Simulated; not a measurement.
# F_i in BaLiF₃: formation energy and charge states

An F interstitial, placed in a void with 6 neighbours (F_i) in BaLiF₃ (Pm3̄m), in a supercell of 80 atoms. The energies are PBEsol results of an electronic-structure code. Formation energies are given with chemical potentials of the pure elements. For F this is the F-rich limit, where the defect costs the least; other conditions shift all charge states alike. The solid line is the lowest formation energy, dotted lines continue each charge state, and the slope is the charge.

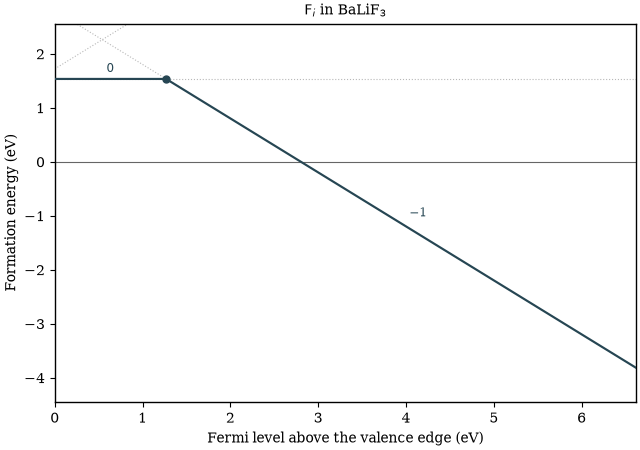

From the valence edge to the conduction edge the lowest charge state goes 0 → −1. The transition level is ε(0/−1) = 1.27 eV above the valence edge. ε(+1/0) lies less than 0.2 eV outside the gap, too little to rule it out inside. The formation energy is negative above about 2.8 eV; the crystal would take up the defect until the Fermi level leaves that range.

Charge states from +1 to −1 were run. Only this site was run; in some charge states another one may be lower. Charged states carry corrections for the periodic images and the potential's zero, of up to 0.18 eV. The gap of 6.62 eV is that of PBEsol, which is as a rule too small; with a hybrid functional levels can move by an eV or more too. The host's structure is taken as given; whether BaLiF₃ has it at room conditions isn't tested.

Values given without a source come from calculations.

Measured cost of this study's runs, whether or not they are used above, all on 4 threads of Intel Xeon 6975P-C (Granite Rapids), shared host:

| run | level | formula | atoms | charge | k-mesh | cutoff | runs | wall time |
| --- | --- | --- | --- | --- | --- | --- | --- | --- |
| relaxation of atoms | PBEsol | Ba16Li16F49 | 81 | -1 | 1×1×1 | 420 eV | 1 | 1.7 min |
| relaxation of atoms | PBEsol, spin-polarised | Ba16Li16F49 | 81 | 0 | 1×1×1 | 420 eV | 1 | 3.3 min |
| relaxation of atoms | PBEsol | Ba16Li16F49 | 81 | +1 | 1×1×1 | 420 eV | 1 | 2.8 min |
| relaxation of atoms | PBEsol, spin-polarised | Ba16Li16F49 | 81 | +1 | 1×1×1 | 420 eV | 1 | 2.7 min |
| SCF | PBEsol | BaLiF3 | 80 | 0 | 1×1×1 | 420 eV | 1 | 7.6 s |
| SCF and bands | PBEsol | BaLiF3 | 5 | 0 | 7×7×7 | 420 eV | 2 | 0.92 to 1.1 s each |
| SCF, from a saved state | PBEsol | Ba16Li16F49 | 81 | -1 | 2×2×2 | 420 eV | 1 | 51 s |
| SCF, from a saved state | PBEsol, spin-polarised | Ba16Li16F49 | 81 | 0 | 2×2×2 | 420 eV | 3 | 2.7 to 4.2 min each |
| SCF and fields at the nuclei, from a saved state | PBEsol, spin-polarised | Ba16Li16F49 | 81 | 0 | 2×2×2 | 420 eV | 1 | 2.6 min |
| SCF, from a saved state | PBEsol | Ba16Li16F49 | 81 | +1 | 2×2×2 | 420 eV | 1 | 49 s |
| SCF and fields at the nuclei, from a saved state | PBEsol, spin-polarised | Ba16Li16F49 | 81 | +1 | 2×2×2 | 420 eV | 1 | 2.2 min |
| SCF | PBEsol | BaLiF3 | 80 | 0 | 2×2×2 | 420 eV | 1 | 12 s |
| place-levels (post-processing) | PBEsol | Ba16Li16F49 | 81 | 0 | – | – | 1 | 0.42 s |

Each time is that of one step. Some steps read the files of earlier runs, which need not all be listed here.
